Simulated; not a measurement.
## Run report: TaN, geometry relaxation

TaN (Fm-3m, 2 atoms in the cell), computed with DFT, PBE, plane waves, PAW, no spin polarisation.

The structure derives from a Materials Project entry.

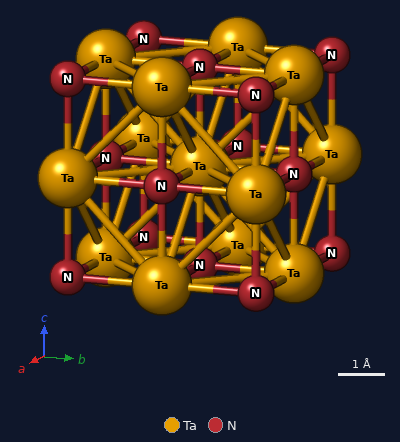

Fig. 1: The starting structure (ball-and-stick view of the cell 4 times as large as that of the calculation, set on its symmetry axes, seen slightly off an axis). Near neighbours in the crystal (not all of them lie inside the picture): Ta has 6 N at 2.21 Å and 12 Ta at 3.13 Å; N has 6 Ta at 2.21 Å.

Results in brief

- outcome: converged
- space group (tolerance 0.01 Å): Fm-3m (225)
- electrons treated: 18
- free energy: −10317.8599 eV
- Fermi energy: 21.404 eV
- gap on the k-point mesh: none (metallic)
- pressure: −0.02 GPa
- final volume: 21.58 Å³
- largest force (length of the vector) at the end: under 0.001 eV/Å
- final cell: a = 3.125 Å, b = 3.125 Å, c = 3.125 Å, α = 60.00°, β = 60.00°, γ = 60.00°
- hardware: 1 thread of Arm Neoverse V1, 24 GiB of memory available, shared host
- wall time: 2.9 s
- peak memory: 0.27 GiB

Remarks

These settings are looser than, or depart from, a standard set-up, so the numbers are not reference values for this system. Spin–orbit coupling is left out, which matters for Ta.

Input
```yaml
crystal:
  lattice:
    - [0.0, 2.211323, 2.211323]
    - [2.211323, 0.0, 2.211323]
    - [2.211323, 2.211323, 0.0]
  atoms:
    - { symbol: Ta, position: [0.5, 0.5, 0.5] }
    - { symbol: "N", position: [0.0, 0.0, 0.0] }
basis:
  ecutwfc: 420
kpoints:
  mp_grid: { grid: [6, 6, 6] }
hamiltonian:
  xc: pbe
scf:
  occupations: { method: gaussian, width: 0.1 }
output:
  forces: true
  stress: true
  eigenvalues: true
  write_density: true
  write_potential: true
  elf: true
  volumetric_format: npy
relax:
  adjacent_minimum: "off"
  f_tol: 0.005
  max_steps: 80
  cell: { stress_tol: 0.05 }
```

Run as:
```bash
dft run input.yaml --threads 1 --pin off --max-ram 2560MiB --backend cpu --events-out ev --progress --plain --runs-dir out
```

Log
```
Engine: dft, aarch64-unknown-linux-gnu
Pseudopotentials: kind: paw
Pseudopotential: Ta, paw, valence charge 13, recommended cutoff 420 eV (normal), Ta.paw
Pseudopotential: N, paw, valence charge 5, recommended cutoff 420 eV (normal), N.paw
Functional definition: PBE
  parameter kappa = 0.804
  parameter beta = 0.06672455060314922
  exchange = pbe_x(kappa = kappa, mu = beta*pi^2/3)
  correlation = pbe_c(beta = beta)
Crystal: 2 atoms, lattice volume = 21.627 Å³
Basis set: ecut = 420 eV, 411 PW (Γ), exchange–correlation on 48×48×48 points (8 copies of the dense FFT grid, shifted against one another)
Bands: 13, of which v1, the nominal top of the filled ones, is band 9 counted from 1 (8 counted from 0)
Symmetry: 48 space group operations
Space group: Fm-3m (ITA 225), of the structure as read, at distance tolerance 2.8e-5 Å
k-points: 16 of 216
Non-local potential: Ta, projectors of the file, l = 0: 3, l = 1: 2, l = 2: 2, l = 3: 1
Non-local potential: N, projectors of the file, l = 0: 2, l = 1: 2, l = 2: 1
PAW form: soft (Blöchl's): semilocal exchange-correlation on the pseudo side does not see the compensation charge
PAW one-centre angular grid: Ta, 590 points (default); XC on 64 Gauss nodes
PAW one-centre angular grid: N, 110 points (default); XC on 64 Gauss nodes
Initial density: superposition of atomic densities (neutral atoms: chi_scale 0, normalization atom), corrected by the library's trained network
Initial wavefunctions: pseudopotential atomic-orbital guess
Functional: x = pbe(κ = 0.804, μ = 0.2195149727645171), c = pbe(β = 0.06672455060314922)
SCF iter   1: F=—  HF=-10317.860004 eV  |F-HF|=—  |Δ(HF+E_count)|=         —  Δρ=1.74e-3  dr2=2.66e-4  ethr=1.77e-3  ⟨swp⟩=5.5  Hψ=2482  notcnv=0  defer=10
automatic band count: the SCF goes on with 17 bands, as 13 were too few: the levels above may hold too much charge
preconditioner: auto → none  [insulator: Δε(μ)=0.127 eV  Ē_g=15.350 eV  σ=0.100 eV  W_gap=0.53  n_scr=8 (ndim 8)  ℏωp=25.3 eV  f_vac=0.000  D(μ)=1.65/eV (n_scr^D=14)  ε∞_Penn≈3.7]
SCF iter   2: F=—  HF=-10317.859685 eV  |F-HF|=—  |Δ(HF+E_count)|=   3.19e-4  Δρ=9.54e-4  dr2=8.93e-5  ethr=1.48e-6  ⟨swp⟩=2.2  Hψ=495  notcnv=0  defer=10
SCF iter   3: F=—  HF=-10317.859785 eV  |F-HF|=—  |Δ(HF+E_count)|=   9.96e-5  Δρ=1.64e-4  dr2=2.31e-6  ethr=4.96e-7  ⟨swp⟩=2.1  Hψ=305  notcnv=0  defer=10
SCF iter   4: F=—  HF=-10317.859784 eV  |F-HF|=—  |Δ(HF+E_count)|=   7.21e-7  Δρ=4.66e-5  dr2=1.47e-7  ethr=1.29e-8  ⟨swp⟩=2.2  Hψ=355  notcnv=0  defer=10
iter 5 did not close the SCF: its close was put off for the readings that it lacked (scf_convergence_deferred on its scf_iter line)
SCF iter   5: F=-10317.859784 eV  HF=-10317.859784 eV  |F-HF|=2.60e-10  |Δ(HF+E_count)|=   1.23e-8  Δρ=7.13e-6  dr2=3.23e-9  ethr=8.16e-10  ⟨swp⟩=1.8  Hψ=286  notcnv=0  defer=10
SCF iter   6: F=-10317.859784 eV  HF=-10317.859784 eV  |F-HF|=2.55e-11  |Δ(HF+E_count)|=  7.44e-10  Δρ=7.26e-7  dr2=3.93e-11  ethr=1.79e-11  ⟨swp⟩=8.2  Hψ=1491  notcnv=0
SCF 1 converged in 6 iterations: F = -10317.859784 eV  dr2 = 3.93e-11
  greatest PAW one-centre occupation: 0.999 electrons in one spin orbital (limit 2), on the Ta atom at site 0 (counted from 0), in its partial waves of l = 0
relax step   1: F+E_penalty+E_count = -10317.85978396 eV  Δ(F+E_penalty+E_count) = +0.000e0 eV  max|allowed force component| = 1.118e-29 eV/Å  Δτ_max = 0.0000 Å  P = -0.772 GPa  Ω = 21.627 Å³  (6 SCF iters, dr2 threshold 1.00e-7 eV, accepted)
Crystal: 2 atoms, lattice volume = 21.554 Å³
Bands: 17, of which v1, the nominal top of the filled ones, is band 9 counted from 1 (8 counted from 0)
Initial density: handed on by an earlier stage of this run
Initial wavefunctions: those handed on with the density
iter 1 solved again at ethr=3.74e-7 eV; its pass at ethr=3.10e-3 eV (dr2=6.73e-5 eV) is discarded
SCF iter   1: F=—  HF=-10317.860121 eV  |F-HF|=—  |Δ(HF+E_count)|=         —  Δρ=5.46e-4  dr2=6.40e-5  ethr=3.74e-7  ⟨swp⟩=2.2  Hψ=1425  notcnv=0
preconditioner: auto → none  [insulator: Δε(μ)=0.129 eV  Ē_g=15.392 eV  σ=0.100 eV  W_gap=0.54  n_scr=8 (ndim 8)  ℏωp=25.3 eV  f_vac=0.000  D(μ)=1.64/eV (n_scr^D=14)  ε∞_Penn≈3.7]
SCF iter   2: F=—  HF=-10317.860106 eV  |F-HF|=—  |Δ(HF+E_count)|=   1.48e-5  Δρ=2.02e-4  dr2=1.05e-5  ethr=3.55e-7  ⟨swp⟩=1.1  Hψ=274  notcnv=0
SCF iter   3: F=—  HF=-10317.860104 eV  |F-HF|=—  |Δ(HF+E_count)|=   2.65e-6  Δρ=3.36e-5  dr2=2.66e-7  ethr=5.81e-8  ⟨swp⟩=1.1  Hψ=275  notcnv=0
iter 4 did not close the SCF: its close was put off for the readings that it lacked (scf_convergence_deferred on its scf_iter line)
SCF iter   4: F=-10317.860104 eV  HF=-10317.860104 eV  |F-HF|=1.84e-9  |Δ(HF+E_count)|=   6.99e-8  Δρ=4.93e-6  dr2=4.13e-9  ethr=1.48e-9  ⟨swp⟩=1.3  Hψ=287  notcnv=0
iter 5 did not close the SCF: its close was put off for the readings that it lacked (scf_convergence_deferred on its scf_iter line)
SCF iter   5: F=-10317.860104 eV  HF=-10317.860104 eV  |F-HF|=1.82e-12  |Δ(HF+E_count)|=   1.50e-9  Δρ=1.04e-6  dr2=1.23e-10  ethr=2.29e-11  ⟨swp⟩=2.1  Hψ=410  notcnv=0
SCF iter   6: F=-10317.860104 eV  HF=-10317.860104 eV  |F-HF|=5.46e-12  |Δ(HF+E_count)|=  4.37e-11  Δρ=1.94e-7  dr2=5.20e-12  ethr=1.00e-12  ⟨swp⟩=4.0  Hψ=1039  notcnv=0
SCF 2 converged in 6 iterations: F = -10317.860104 eV  dr2 = 5.20e-12
relax step   2: F+E_penalty+E_count = -10317.86010378 eV  Δ(F+E_penalty+E_count) = -3.198e-4 eV  max|allowed force component| = 4.510e-29 eV/Å  Δτ_max = 0.0000 Å  P = +0.345 GPa  Ω = 21.554 Å³  energy of the carried Pulay correction = +2.224e-4 eV  (6 SCF iters, dr2 threshold 2.00e-7 eV, accepted)
Crystal: 2 atoms, lattice volume = 21.576 Å³
iter 1 solved again at ethr=3.58e-8 eV; its pass at ethr=3.10e-3 eV (dr2=6.44e-6 eV) is discarded
SCF iter   1: F=—  HF=-10317.860062 eV  |F-HF|=—  |Δ(HF+E_count)|=         —  Δρ=1.68e-4  dr2=6.10e-6  ethr=3.58e-8  ⟨swp⟩=2.2  Hψ=1426  notcnv=0
preconditioner: auto → none  [insulator: Δε(μ)=0.128 eV  Ē_g=15.376 eV  σ=0.100 eV  W_gap=0.54  n_scr=8 (ndim 8)  ℏωp=25.3 eV  f_vac=0.000  D(μ)=1.65/eV (n_scr^D=14)  ε∞_Penn≈3.7]
SCF iter   2: F=—  HF=-10317.860059 eV  |F-HF|=—  |Δ(HF+E_count)|=   3.03e-6  Δρ=6.28e-5  dr2=1.01e-6  ethr=3.39e-8  ⟨swp⟩=1.0  Hψ=272  notcnv=0
iter 3 did not close the SCF: its close was put off for the readings that it lacked (scf_convergence_deferred on its scf_iter line)
SCF iter   3: F=-10317.860059 eV  HF=-10317.860059 eV  |F-HF|=1.78e-8  |Δ(HF+E_count)|=   2.55e-7  Δρ=1.02e-5  dr2=2.48e-8  ethr=5.60e-9  ⟨swp⟩=1.0  Hψ=272  notcnv=0
iter 4 did not close the SCF: its close was put off for the readings that it lacked (scf_convergence_deferred on its scf_iter line)
SCF iter   4: F=-10317.860059 eV  HF=-10317.860059 eV  |F-HF|=1.69e-10  |Δ(HF+E_count)|=   6.61e-9  Δρ=1.49e-6  dr2=3.87e-10  ethr=1.38e-10  ⟨swp⟩=1.4  Hψ=293  notcnv=0
iter 5 did not close the SCF: its close was put off for the readings that it lacked (scf_convergence_deferred on its scf_iter line)
SCF iter   5: F=-10317.860059 eV  HF=-10317.860059 eV  |F-HF|=5.46e-12  |Δ(HF+E_count)|=  1.55e-10  Δρ=3.25e-7  dr2=1.19e-11  ethr=2.15e-12  ⟨swp⟩=2.2  Hψ=415  notcnv=0
SCF iter   6: F=-10317.860059 eV  HF=-10317.860059 eV  |F-HF|=1.82e-12  |Δ(HF+E_count)|=  7.28e-12  Δρ=5.79e-8  dr2=4.62e-13  ethr=1.00e-12  ⟨swp⟩=4.0  Hψ=968  notcnv=0
SCF 3 converged in 6 iterations: F = -10317.860059 eV  dr2 = 4.62e-13
relax step   3: F+E_penalty+E_count = -10317.86005909 eV  Δ(F+E_penalty+E_count) = +4.468e-5 eV  max|allowed force component| = 4.102e-29 eV/Å  Δτ_max = 0.0000 Å  P = -0.001 GPa  Ω = 21.576 Å³  energy of the carried Pulay correction = +1.538e-4 eV  (6 SCF iters, dr2 threshold 2.00e-7 eV, accepted)
Initial wavefunctions: pseudopotential atomic-orbital guess (no wavefunctions were taken with the density)
iter 1 solved again at ethr=3.05e-8 eV; its pass at ethr=3.10e-3 eV (dr2=5.48e-6 eV) is discarded
SCF iter   1: F=—  HF=-10317.859904 eV  |F-HF|=—  |Δ(HF+E_count)|=         —  Δρ=1.41e-5  dr2=6.50e-9  ethr=3.05e-8  ⟨swp⟩=3.1  Hψ=2107  notcnv=0
SCF iter   2: F=—  HF=-10317.859899 eV  |F-HF|=—  |Δ(HF+E_count)|=   4.81e-6  Δρ=6.83e-6  dr2=1.24e-9  ethr=3.61e-11  ⟨swp⟩=2.1  Hψ=364  notcnv=0
iter 3 did not close the SCF: its close was put off for the readings that it lacked (scf_convergence_deferred on its scf_iter line)
SCF iter   3: F=-10317.859899 eV  HF=-10317.859899 eV  |F-HF|=2.73e-11  |Δ(HF+E_count)|=   3.19e-9  Δρ=5.91e-7  dr2=1.58e-11  ethr=6.90e-12  ⟨swp⟩=2.1  Hψ=370  notcnv=0
iter 4 did not close the SCF: its close was put off for the readings that it lacked (scf_convergence_deferred on its scf_iter line)
SCF iter   4: F=-10317.859899 eV  HF=-10317.859899 eV  |F-HF|=1.82e-12  |Δ(HF+E_count)|=  2.55e-11  Δρ=5.33e-8  dr2=3.36e-13  ethr=1.00e-12  ⟨swp⟩=1.0  Hψ=272  notcnv=0
iter 5 did not close the SCF: its close was put off for the readings that it lacked (scf_convergence_deferred on its scf_iter line)
SCF iter   5: F=-10317.859899 eV  HF=-10317.859899 eV  |F-HF|=0.00e0  |Δ(HF+E_count)|=  5.46e-12  Δρ=8.88e-9  dr2=9.13e-15  ethr=1.00e-12  ⟨swp⟩=1.0  Hψ=272  notcnv=0
iter 6 did not close the SCF: its close was put off for the readings that it lacked (scf_convergence_deferred on its scf_iter line)
SCF iter   6: F=-10317.859899 eV  HF=-10317.859899 eV  |F-HF|=5.46e-12  |Δ(HF+E_count)|=  5.46e-12  Δρ=1.75e-9  dr2=5.28e-16  ethr=1.00e-12  ⟨swp⟩=1.0  Hψ=272  notcnv=0
SCF iter   7: F=-10317.859899 eV  HF=-10317.859899 eV  |F-HF|=3.64e-12  |Δ(HF+E_count)|=  3.64e-12  Δρ=2.85e-10  dr2=4.07e-18  ethr=1.00e-12  ⟨swp⟩=2.1  Hψ=686  notcnv=0
SCF 4 converged in 7 iterations: F = -10317.859899 eV  dr2 = 4.07e-18
relax step   4: F+E_penalty+E_count = -10317.85989887 eV  Δ(F+E_penalty+E_count) = +1.602e-4 eV  max|allowed force component| = 4.049e-29 eV/Å  Δτ_max = 0.0000 Å  P = -0.015 GPa  Ω = 21.576 Å³  stress off target by 1.51e-2 GPa  SCF on the basis re-selected at this cell (its energy is not comparable with the rows above)  (7 SCF iters)
```

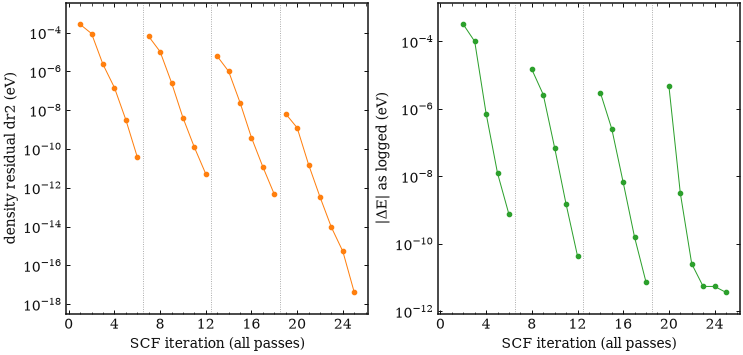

Fig. 2: Convergence of the self-consistent field: density residual dr2 and size of the energy change against the SCF iteration. The dotted lines part the SCF passes of the relaxation: geometry steps, rejected trials and re-solves on a re-selected basis. The passes take 6, 6, 6 and 7 iterations.

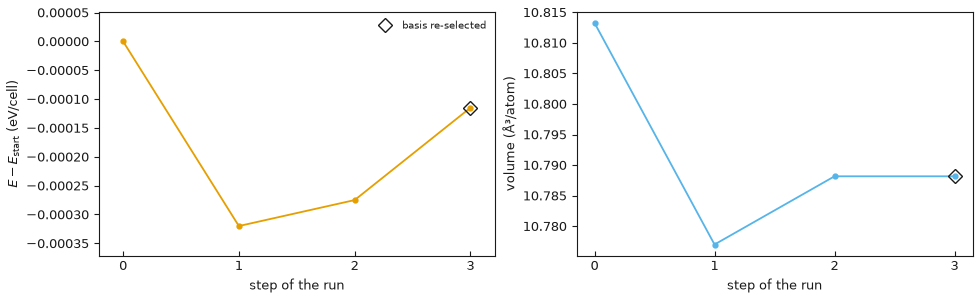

Fig. 3: Progress of the relaxation, step by step (the first geometry is step 0 here and step 1 in the log). The energy falls by 0.3 meV per cell of the calculation in 2 geometry steps. All forces vanish by symmetry, so only the cell relaxes. The pressure goes from −0.77 to −0.02 GPa. The atoms keep their places relative to the cell (all moves are under 0.005 Å). Cell: a = b = c 4.423 → 4.419 Å (−0.1 %). Volume −0.2 %. The space group stays Fm-3m (No. 225). A last SCF at the same geometry on a re-selected plane-wave basis shifts the energy by +0.2 meV per cell of the calculation.

```
basis re-selected at this cell: Δ(F+E_penalty+E_count) = +1.602e-4 eV, ΔP = -0.014 GPa vs the last step (what re-selecting the basis moved, of the pressure what is left beyond the Pulay correction that the steps carried, after the strain that the cell walked since its last selection, with what the two solves' SCF thresholds leave and, on support functions, any second-order correction that the steps lacked; it is no measure of the basis error at this ecutwfc). This SCF's stress stands 1.51e-2 GPa from its target on what of the cell is left free (relax.cell.stress_tol is 5.00e-2 GPa) and its largest allowed force component is 4.05e-29 eV/Å (relax.f_tol is 5.00e-3 eV/Å): within both
SCF converged after 7 iterations
Free energy (F): -10317.859899 eV
Harris-Foulkes:  -10317.859899 eV  (|F-HF|=3.64e-12)
Internal energy: -10317.851668 eV  (E = F + TS)
E sigma→0 (E₀):  -10317.855783 eV
Entropy (-TS):   -0.008231 eV (-4.116 meV/atom)
Fermi energy:    21.403960 eV
--- Per-component energies (eV) ---
  E_band       = -49.645009
  E_kinetic    = 500.422239
  E_local      = -593.089443  (includes V_loc(G=0)·N_el)
  E_nonlocal   = 59.778202
  E_hartree    = 199.102281
  E_xc         = -279.930123
  E_vxc        = -282.385531  (∫ρ·V_xc dr)
  E_paw        = -8524.214571  (= ΣΔE_a)
  E_vpaw       = -132.575195  (= ΣTr[D̂ρ^β])
  E_aug_tail   = 0.000157  (compensation charges beyond the density's cutoff)
  E_ewald      = -1679.920409
  E_smearing   = -0.008231  (= −TS)
  E_closure    = 0.000000  (closes the sum)
  Σ components = -10317.859899   (vs F -10317.859899, Δ=0.00e0)
--- Forces (eV/Å), atoms counted from 1 ---
  atom   1  Ta     0.00000000    -0.00000000     0.00000000
  atom   2  N     -0.00000000     0.00000000     0.00000000
  max |Σ_I F_I| component: 7.73e-29 eV/Å
--- Stress (GPa, compression-positive) ---
       -0.015060      -0.000000      -0.000000
       -0.000000      -0.015060      -0.000000
       -0.000000      -0.000000      -0.015060
  P = ⅓ Tr σ = -0.0151 GPa (-0.151 kbar)
--- Band table (eV; the first three rows and the last of 16) ---
  k-point 0: bands = ["-48.1334", "-14.3856", "-14.3856", "-14.3856", "2.6506", "17.5954", "17.5954", "17.5954", "19.3061", "19.3061", "19.3061", "21.4403", "21.4403", "22.7503", "30.5337", "45.1503", "45.1503"]
  k-point 1: bands = ["-48.1203", "-14.5994", "-14.4054", "-14.4054", "3.2653", "15.2982", "16.0741", "16.0741", "20.0636", "20.1487", "20.1487", "23.5274", "23.5274", "24.4112", "32.3194", "40.0526", "41.5009"]
  k-point 2: bands = ["-48.0941", "-15.0036", "-14.4445", "-14.4445", "4.6688", "12.4635", "14.4722", "14.4722", "21.4212", "21.9724", "21.9724", "26.2502", "26.8413", "26.8413", "33.1333", "36.1604", "36.1604"]
  k-point 15: bands = ["-48.0635", "-14.9719", "-14.7623", "-14.6729", "4.3437", "14.5961", "14.6297", "14.8663", "19.3665", "22.9615", "24.8486", "24.8867", "26.0768", "29.8406", "31.5776", "34.8264", "36.8660"]
--- Relaxed structure (3 steps of the walk, 3 accepted, 1 SCFs on fresh bases) ---
  F+E_penalty+E_count = -10317.85989887 eV   max|allowed force component| = 4.049e-29 eV/Å   (the final SCF, on the basis selected at the relaxed cell)
  cell:  # Å, volume = 21.5763 Å³
    - [-1.636602148485783e-33, 2.2096113915638846, 2.2096113915638846]
    - [2.2096113915638846, -1.5286116098686771e-33, 2.2096113915638846]
    - [2.2096113915638846, 2.2096113915638846, -1.897739965171682e-33]
  atoms:
    - { symbol: Ta, position: [0.49999999999999994, 0.49999999999999994, 0.49999999999999994] }
    - { symbol: N, position: [-4.677901096807078e-37, 2.8350915737766524e-37, 5.103164832754243e-37] }
```

Trajectory as extended XYZ (Å, eV, eV/Å), 4 frames, from step=1 to step=4
```
2
Lattice="0.0000 2.2113 2.2113 2.2113 0.0000 2.2113 2.2113 2.2113 0.0000" Properties=species:S:1:pos:R:3:forces:R:3 step=1 energy=-10317.85978 pressure_GPa=-0.77
Ta    2.2113    2.2113    2.2113    0.0000   0.0000   0.0000
N     0.0000    0.0000    0.0000    0.0000   0.0000   0.0000
2
Lattice="0.0000 2.2088 2.2088 2.2088 0.0000 2.2088 2.2088 2.2088 0.0000" Properties=species:S:1:pos:R:3:forces:R:3 step=2 energy=-10317.86010 pressure_GPa=0.34
Ta    2.2088    2.2088    2.2088    0.0000   0.0000   0.0000
N     0.0000    0.0000    0.0000    0.0000   0.0000   0.0000
2
Lattice="0.0000 2.2096 2.2096 2.2096 0.0000 2.2096 2.2096 2.2096 0.0000" Properties=species:S:1:pos:R:3:forces:R:3 step=3 energy=-10317.86006 pressure_GPa=-0.00
Ta    2.2096    2.2096    2.2096    0.0000   0.0000   0.0000
N     0.0000    0.0000    0.0000    0.0000   0.0000   0.0000
2
Lattice="0.0000 2.2096 2.2096 2.2096 0.0000 2.2096 2.2096 2.2096 0.0000" Properties=species:S:1:pos:R:3:forces:R:3 step=4 energy=-10317.85990 pressure_GPa=-0.02
Ta    2.2096    2.2096    2.2096    0.0000   0.0000   0.0000
N     0.0000    0.0000    0.0000    0.0000   0.0000   0.0000
```
